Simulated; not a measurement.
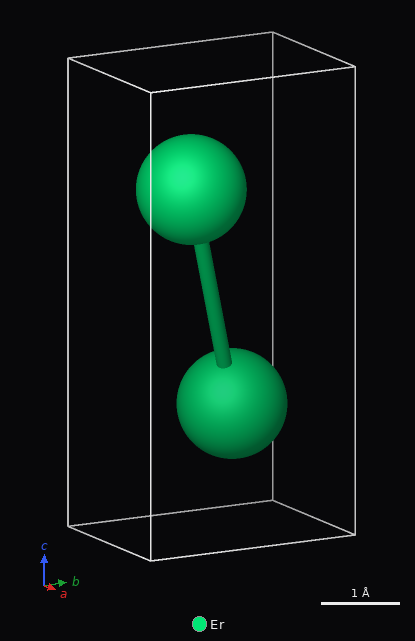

View slightly off an axis, drawn as a ball-and-stick model. The conventional unit cell is outlined; an atom on or near a face, edge or corner is repeated at each equivalent position.

Unit-cell dimensions: a = 3.80 Å, b = 3.80 Å, c = 6.05 Å, α = 90.00°, β = 90.00°, γ = 120.00°.

### What is the number of atoms per cell?

2 (erbium), counting shared atoms by their share.

### Determine the space group.

P6_3/mmc (No. 194), with Er on 2c.

### Which prototype does it follow?

Hexagonal close-packed (Mg type).

### What is the topology of the bonding, in broad terms?

The bonds build a three-dimensional framework.

The structure was taken from a structure as deposited in the Crystallography Open Database. Earlier steps of the study may have refined or changed the cell and positions. The program was used for an electronic-structure calculation on it.

Cost: the run behind this (2 atoms in its input) took 4.7 min of wall time on 4 threads (processor not recorded). The program was a development build.
